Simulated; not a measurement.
# HfS2 (model structure): what the settings do to the optical spectrum, part 2 of 2

Settings are changed, step by step, from a base run on HfS2 (model structure). The structure is a model built here, which may or may not match a known phase.

DFT, PBE, plane-wave PAW, default files, scalar-relativistic, independent-particle optical response without local fields.

So far. Step 4 (Spin-orbit coupling): The static polarisability stays at 4.49 Å, the least direct gap goes from 2.07 to 1.98 eV, the onset goes from 2.07 to 1.98 eV and the strongest peak goes from 2.57 to 2.61 eV, at 9.3 times the base run's time. Step 5 (Coarser mesh, 6×6×1): The static polarisability stays at 4.49 Å, the least direct gap stays at 2.07 eV, the onset stays at 2.07 eV and the strongest peak stays at 2.57 eV, in 39 % of the base run's time.

### 6. One more variant

In this try the input is made faulty on purpose, to show what that does.

File input.yaml:

```yaml
crystal:
  lattice:
    - [3.6526601399, 3.0e-09, 0.0]
    - [-1.8263300725, 3.1632964711, 0.0]
    - [0.0, 0.0, 17.89]
  atoms:
    - { symbol: Hf, position: [0.0, 0.0, 0.4999979872] }
    - { symbol: S, position: [0.6666666667, 0.3333333333, 0.5808273131] }
    - { symbol: S, position: [0.3333333333, 0.6666666667, 0.4191726869] }
kpoints:
  mp_grid: { grid: [8, 8, 1] }
scf:
  occupations: { method: fixed }
  max_iter: 60
hamiltonian:
  xc: pbe
  pseudopotentials: { kind: paw }
output:
  optics:
    e_range: [0, 15]
    de: 0.05
    sigma: 0.1
    nscf_kmesh: { grid: [15, 15, 1] }
    bands: { spectra_wanted_up_to: 15 }
    scissors: -12.0
```

The run is started by

```console
$ dft run input.yaml --threads 4 --pin off --max-ram 8192MiB --backend cpu --events-out ev --progress --plain --runs-dir out
```

Numbers of over 12 decimals in the logs are rounded to 6 here.

Log:

```text
Warning: the atoms were moved onto the symmetric positions of the space group found under crystal.symmetry.tolerance 1.0e-5 (fractional; no operation is sought that the atoms, as they stand in a round, miss by more than twice it, and no atom is moved by as much as it), and the run uses the moved positions. Before a round's move an operation carried an atom to 4.80e-5 Å from where it should land, the largest such dist [...]
Engine: dft, aarch64-unknown-linux-gnu
Pseudopotentials: kind: paw
Pseudopotential: Hf, paw, valence charge 26, recommended cutoff 420 eV (normal), Hf.paw
Pseudopotential: S, paw, valence charge 6, recommended cutoff 420 eV (normal), S.paw
Functional definition: PBE
  parameter kappa = 0.804
  parameter beta = 0.066725
  exchange = pbe_x(kappa = kappa, mu = beta*pi^2/3)
  correlation = pbe_c(beta = beta)
Crystal: 3 atoms, lattice volume = 206.709 Å³
Basis set: ecut = 420 eV, 3935 PW (Γ)
Bands: 23, of which v1, the nominal top of the filled ones, is band 19 counted from 1 (18 counted from 0)
Symmetry: 12 space group operations
Space group: P-3m1 (ITA 164), of the structure as read, at distance tolerance 5.9e-5 Å
k-points: 10 of 64
Non-local potential: Hf, projectors of the file, l = 0: 3, l = 1: 2, l = 2: 2, l = 3: 3
Non-local potential: S, projectors of the file, l = 0: 2, l = 1: 2, l = 2: 2
PAW form: soft (Blöchl's): semilocal exchange-correlation on the pseudo side does not see the compensation charge
PAW one-centre angular grid: Hf, 590 points (default); XC on 64 Gauss nodes
PAW one-centre angular grid: S, 110 points (default); XC on 64 Gauss nodes
Initial density: superposition of atomic densities (neutral atoms: chi_scale 0, normalization atom), corrected by the library's trained network
Initial wavefunctions: pseudopotential atomic-orbital guess
Functional: x = pbe(κ = 0.804, μ = 0.219515), c = pbe(β = 0.066725)
SCF iter   1: F=—  HF=-17530.203274 eV  |F-HF|=—  |Δ(HF+E_count)|=         —  Δρ=9.38e-4  dr2=2.24e-3  ethr=1.77e-3  ⟨swp⟩=5.2  Hψ=963  notcnv=0  defer=15
preconditioner: auto → Resta (q_TF=auto, 2.057 Å⁻¹)  ε∞=2.5  [insulator: Δε(μ)=1.293 eV  Ē_g=11.679 eV  n_scr=28 (ndim 8)  ℏωp=14.1 eV  f_vac=0.660  ε∞_Penn≈2.5  vacuum switching on, ρ_ref=9.9e-3 e/Å³]
SCF iter   2: F=—  HF=-17530.203355 eV  |F-HF|=—  |Δ(HF+E_count)|=   8.07e-5  Δρ=4.85e-4  dr2=3.78e-4  ethr=5.90e-6  ⟨swp⟩=2.8  Hψ=559  notcnv=0  defer=20
SCF iter   3: F=—  HF=-17530.203967 eV  |F-HF|=—  |Δ(HF+E_count)|=   6.12e-4  Δρ=1.34e-4  dr2=1.03e-4  ethr=9.94e-7  ⟨swp⟩=2.0  Hψ=328  notcnv=0  defer=20
SCF iter   4: F=—  HF=-17530.204041 eV  |F-HF|=—  |Δ(HF+E_count)|=   7.34e-5  Δρ=4.68e-5  dr2=6.84e-6  ethr=2.71e-7  ⟨swp⟩=2.0  Hψ=290  notcnv=0  defer=17
[...]
SCF iter   8: F=—  HF=-17530.204073 eV  |F-HF|=—  |Δ(HF+E_count)|=   6.49e-9  Δρ=4.48e-7  dr2=4.01e-10  ethr=3.41e-11  ⟨swp⟩=2.0  Hψ=410  notcnv=0  defer=5
SCF iter   9: F=—  HF=-17530.204073 eV  |F-HF|=—  |Δ(HF+E_count)|=  4.84e-10  Δρ=1.10e-7  dr2=1.77e-11  ethr=1.06e-12  ⟨swp⟩=2.0  Hψ=387  notcnv=0  defer=5
SCF iter  10: F=-17530.204073 eV  HF=-17530.204073 eV  |F-HF|=2.18e-11  |Δ(HF+E_count)|=  1.82e-11  Δρ=1.53e-8  dr2=3.98e-13  ethr=1.00e-12  ⟨swp⟩=6.5  Hψ=863  notcnv=0
SCF 1 converged in 10 iterations: F = -17530.204073 eV  dr2 = 3.98e-13
[...]
NSCF: frozen V_eff on 27 k-points
WARN: output.optics: the band pass at 121 bands failed: optics analysis refused: output.optics.scissors = -12 eV cannot be applied: the least direct gap is 2.072205 eV, at k = (0.000000, 0.000000, 0.000000) in fractional coordinates (k-point 0, solve channel 0, both counted from 0), and the shift would move that transition to zero photon energy or below. Give a shift above -2.072205 eV, or none. The run goes on with spectra that are summed over 23 bands without it; where that sum gives spectra that were to be completed, the notice optics_band_completion says what they give
NSCF: frozen V_eff on 27 k-points
WARN: output.optics: not made: optics analysis refused: output.optics.scissors = -12 eV cannot be applied: the least direct gap is 2.072205 eV, at k = (0.000000, 0.000000, 0.000000) in fractional coordinates (k-point 0, solve channel 0, both counted from 0), and the shift would move that transition to zero photon energy or below. Give a shift above -2.072205 eV, or none. The run goes on to what it still can, and will not end as completed
SCF converged after 10 iterations
Free energy (F): -17530.204073 eV
Harris-Foulkes:  -17530.204073 eV  (|F-HF|=2.18e-11)
Internal energy: -17530.204073 eV  (E = F + TS)
E sigma→0 (E₀):  -17530.204073 eV
Fermi energy:    -1.439731 eV
--- Per-component energies (eV) ---
  E_band       = -602.800385
  E_kinetic    = 632.990769
  E_local      = -28739.700611  (includes V_loc(G=0)·N_el)
  E_nonlocal   = -1187.014046
  E_hartree    = 13857.660421
  E_xc         = -493.545728
  E_vxc        = -440.018223  (∫ρ·V_xc dr)
  E_paw        = -8127.188870  (= ΣΔE_a)
  E_vpaw       = 1415.620826  (= ΣTr[D̂ρ^β])
  E_aug_tail   = 0.000002  (compensation charges beyond the density's cutoff)
  E_ewald      = 6526.593990
  E_smearing   = -0.000000  (= −TS)
  E_closure    = -0.000000  (closes the sum)
  Σ components = -17530.204073   (vs F -17530.204073, Δ=0.00e0)
--- Band table (eV; the first three rows and the last of 10) ---
  k-point 0: bands = [... 15 lower, -4.0383, -2.2654, -1.4397, -1.4397, 0.6325, 0.6325, 1.3791, 3.8684]
  k-point 1: bands = [... 15 lower, -3.9491, -2.4120, -1.9732, -1.8190, 0.6113, 1.1211, 1.7075, 3.5770]
  k-point 2: bands = [... 15 lower, -3.7913, -3.7730, -2.3208, -1.9346, 0.2590, 1.8852, 2.2433, 3.5883]
  k-point 9: bands = [... 15 lower, -4.3835, -3.4425, -3.2948, -2.9523, 1.1610, 2.1480, 2.3708, 4.1432]
Error: optics analysis refused: output.optics.scissors = -12 eV cannot be applied: the least direct gap is 2.072205 eV, at k = (0.000000, 0.000000, 0.000000) in fractional coordinates (k-point 0, solve channel 0, both counted from 0), and the shift would move that transition to zero photon energy or below. Give a shift above -2.072205 eV, or none
```

Elapsed: 9.6 s, on 4 threads of Arm Neoverse V2, shared host; peak memory 0.77 GiB.

Reading the cycles: dr2 is the Hartree energy of the density residual (eV), the measure of convergence; HF is the Harris–Foulkes estimate of the energy, which meets the free energy F at convergence.

The run ended with an error after its SCF cycle had converged; no result of it is taken.

The program's message: “Error: optics analysis refused: output.optics.scissors = -12 eV cannot be applied: the least direct gap is 2.072205 eV, at k = (0.000000, 0.000000, 0.000000) in fractional coordinates (k-point 0, solv …”

The fault put into the input: a negative scissors shift larger than the direct gap (output.optics.scissors = -12.0).

The cure is to go back to the base run's input.

### 7. Settings drawn wide

Against step 3, at the same geometry, the dispersion term changes.

A run with unusual but legal settings.

input.yaml: that of step 6 with these lines changed.

```diff
@@ -13,3 +13,2 @@
   occupations: { method: fixed }
-  max_iter: 60
 hamiltonian:
@@ -17,2 +16,3 @@
   pseudopotentials: { kind: paw }
+  dispersion: d4
 output:
@@ -24,2 +24 @@
     bands: { spectra_wanted_up_to: 15 }
-    scissors: -12.0
```

Log:

```text
[...]
Crystal: 3 atoms, lattice volume = 206.709 Å³
Basis set: ecut = 420 eV, 3935 PW (Γ)
Bands: 23, of which v1, the nominal top of the filled ones, is band 19 counted from 1 (18 counted from 0)
[...]
k-points: 10 of 64
[...]
SCF 1 converged in 10 iterations: F = -17530.782932 eV  dr2 = 3.98e-13
[...]
SCF converged after 10 iterations
Free energy (F): -17530.782932 eV
[...]
Fermi energy:    -1.439731 eV
[...]
(head of the table of spectra)
# eps_inf(xx yy zz) = 4.151982 4.151982 2.828415
# eps_inf_bands = all
# eps_inf_summed_bands(xx yy zz) = 4.137741 4.137741 2.813647
# eps_inf_completed(xx yy zz) = 4.151982 4.151982 2.828415
# k_sum = mesh_cells
# eps2_relative_error = 0.0007
# eps_inf_relative_error = 0.0038
# f_sum_n_eff(xx yy zz) = 21.188895 21.188895 21.119382 of n_electrons = 38.000000
# f_sum_n_eff_momentum_only(xx yy zz) = 22.968979 22.968979 22.970389
# n_bands = 60
# n_bands_set_by = photon_energy
# valid_up_to_ev = 20.509895
# evaluated_top_ev = 84.350000
# all_electron_strengths = true
# band_completion = completed
# lanczos_steps = 7
# wanted_up_to_ev = 15.000000
# change_inside_cells = 0.0002 (estimated)
```

Wall time 16 s (4 threads); peak memory 1.2 GiB; 63 s of CPU time.

This step gave:

* static polarisability along x: 4.487 Å
* strongest absorbance peak: 2.567 eV
* peak absorbance: 20.71 %
* spectra valid up to: 20.51 eV
* program's estimate of the k-sum error in Im epsilon: 0.07 %
* electrons in the f-sum: 21.19

The absorbance of the free sheet has structure finer than the step of the table below, so its rows give means over 1 eV, whole bins alone (the curve runs from 0 to 15 eV). Peaks (eV: height): base run 2.5: 20.6, 4.6: 7.09, 5.3: 18.5, 6.3: 18.4, 8.8: 12.0, 9.8: 11.6, 13.3: 9.43; settings drawn wide 2.5: 20.6, 4.6: 7.09, 5.3: 18.5, 6.3: 18.4, 8.8: 12.0, 9.8: 11.6, 13.3: 9.43.

The runs together. The absorbance of the free sheet by photon energy; means over each step:

```csv
photon energy (eV),base run (%),settings drawn wide (%)
1,0,0
2,3.96,3.96
3,9.92,9.92
4,3.49,3.49
5,9.06,9.06
6,15.2,15.2
7,13.3,13.3
8,9.40,9.40
9,9.92,9.92
10,9.83,9.83
11,6.31,6.31
12,7.10,7.10
13,7.43,7.43
14,6.63,6.63
```

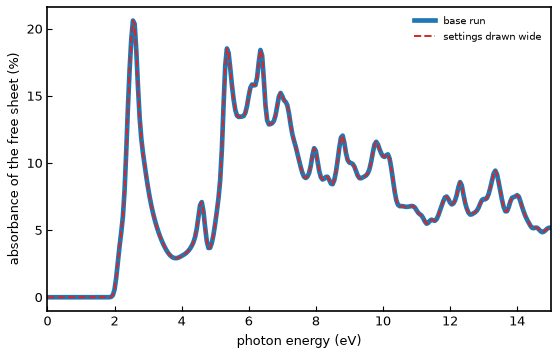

Absorbance of the free sheet against photon energy.

The static polarisability stays at 4.49 Å, the least direct gap stays at 2.07 eV, the onset stays at 2.07 eV and the strongest peak stays at 2.57 eV, at about the same cost.

### 8. Line width, 0.3 eV

Only the lines' width or shape changes, not the transitions.

input.yaml: that of step 7 with these lines changed.

```diff
@@ -16,3 +16,2 @@
   pseudopotentials: { kind: paw }
-  dispersion: d4
 output:
@@ -21,3 +20,3 @@
     de: 0.05
-    sigma: 0.1
+    sigma: 0.3
     nscf_kmesh: { grid: [15, 15, 1] }
```

Log:

```text
[...]
Crystal: 3 atoms, lattice volume = 206.709 Å³
Basis set: ecut = 420 eV, 3935 PW (Γ)
Bands: 23, of which v1, the nominal top of the filled ones, is band 19 counted from 1 (18 counted from 0)
[...]
k-points: 10 of 64
[...]
SCF 1 converged in 10 iterations: F = -17530.204073 eV  dr2 = 3.98e-13
[...]
SCF converged after 10 iterations
Free energy (F): -17530.204073 eV
[...]
Fermi energy:    -1.439731 eV
[...]
(head of the table of spectra)
# eps_inf(xx yy zz) = 4.163555 4.163555 2.831682
# eps_inf_bands = all
# eps_inf_summed_bands(xx yy zz) = 4.149733 4.149733 2.817509
# eps_inf_completed(xx yy zz) = 4.163555 4.163555 2.831682
# k_sum = mesh_cells
# eps2_relative_error = 0.0008
# eps_inf_relative_error = 0.0038
# f_sum_n_eff(xx yy zz) = 21.253556 21.253556 21.197365 of n_electrons = 38.000000
# f_sum_n_eff_momentum_only(xx yy zz) = 23.054658 23.054658 23.067399
# n_bands = 62
# n_bands_set_by = photon_energy
# valid_up_to_ev = 20.810027
# evaluated_top_ev = 85.900000
# all_electron_strengths = true
# band_completion = completed
# lanczos_steps = 7
# wanted_up_to_ev = 15.000000
# change_inside_cells = 0.0002 (estimated)
```

The job ended after 16 s (4 threads; peak memory 1.1 GiB).

Numbers from this step:

| Quantity | Value |
| --- | --- |
| static polarisability along x | 4.504 Å |
| strongest absorbance peak | 6.279 eV |
| peak absorbance | 16.00 % |
| bands summed | 62 |
| spectra valid up to | 20.81 eV |
| program's estimate of the k-sum error in Im epsilon | 0.08 % |
| electrons in the f-sum | 21.25 |

The absorbance of the free sheet has structure finer than the step of the table below, so its rows give means over 1 eV, whole bins alone (the curve runs from 0 to 15 eV). Peaks (eV: height): base run 2.5: 20.6, 4.6: 7.09, 5.3: 18.5, 6.3: 18.4, 8.8: 12.0, 9.8: 11.6, 13.3: 9.43; line width, 0.3 eV 2.6: 15.3, 6.3: 16.0, 13.3: 8.17.

The runs together. The absorbance of the free sheet by photon energy; means over each step:

```
photon energy (eV)  base run (%)  line width, 0.3 eV (%)
                 1             0                  6.8e-4
                 2          3.96                    4.35
                 3          9.92                    9.78
                 4          3.49                    3.73
                 5          9.06                    8.85
                 6          15.2                    15.1
                 7          13.3                    13.5
                 8          9.40                    9.67
                 9          9.92                    9.92
                10          9.83                    9.70
                11          6.31                    6.44
                12          7.10                    6.98
                13          7.43                    7.40
                14          6.63                    6.75
```

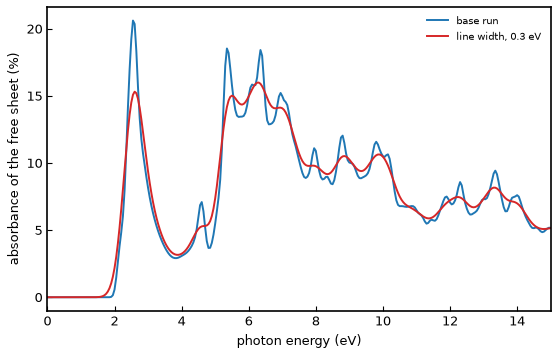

Absorbance of the free sheet, plotted against photon energy.

The static polarisability goes from 4.49 to 4.50 Å, the least direct gap stays at 2.07 eV, the onset stays at 2.07 eV and the strongest peak, at 2.57 eV before, now lies at 6.28 eV (another peak of like height takes the lead), at about the same cost.

### 9. The ladder

Missteps, static runs and runs along another axis are left out of this table.

Times are for 4 threads of Arm Neoverse V2, shared host. Results by setting:

```csv
no.,run,strongest absorbance peak (eV),"onset (0.5 % absorbance, or the direct gap if higher) (eV)",static polarisability along x (Å),time,memory (GiB)
1,spectrum,2.567,2.072,4.487,17 s,1.1
2,spin-orbit coupling,2.611,1.981,4.487,2.6 min,2.1
3,"coarser mesh, 6×6×1",2.568,2.072,4.488,6.4 s,0.78
4,settings drawn wide,2.567,2.072,4.487,16 s,1.2
5,"line width, 0.3 eV",6.279,2.072,4.504,16 s,1.1
```

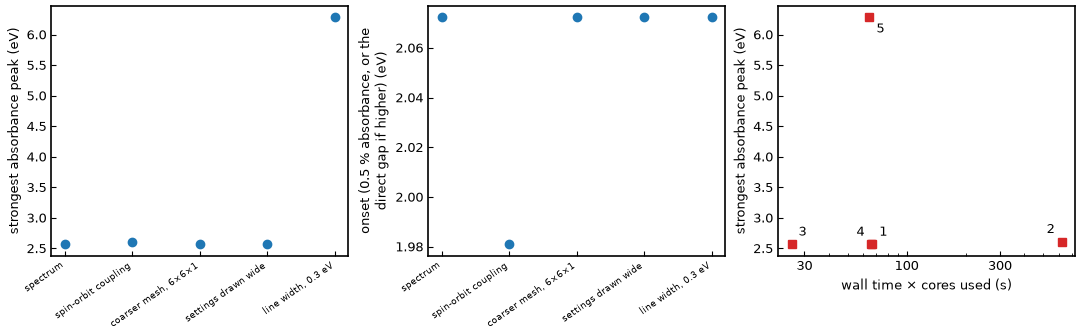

The series as plots; the last panel sets the first result against cost, with the runs numbered as in the table.

### 10. Summary of results

- static polarisability along x: 4.49 Å
- onset (0.5 % absorbance, or the direct gap if higher): 2.07 eV
- strongest absorbance peak: 2.57 eV
- peak absorbance: 20.7 %

In words: The static polarisability changes by under 1 % in “line width, 0.3 eV”, “spin-orbit coupling”, “coarser mesh, 6×6×1” and “settings drawn wide”. Lines 0.1 eV wide carry a tail of absorption under the direct gap, past the threshold already at 1.99 eV. Excitons and phonon-assisted transitions are missing, and so are local fields; PBE gaps are as a rule too small, which pulls the onset down and the polarisability up. In the base run ε includes the program's bounded estimate of what the bands above those summed add. Spin-orbit coupling is left out of the base run although heavy atoms are present. In the base run the cell is 17.9 Å high, and the in-plane polarisability is (ε − 1) times that height over 4π; a run in another cell uses its own height.

[Logs are printed without paths, hosts, clocks, repeated set-up lines and the standing remarks that a program may print on its own settings, such as how far it seeks lower states.]

[Hosts, paths, dates, database ids (printed as entryN), source tags and the programs' standing remarks are cut or masked in the printed files.]
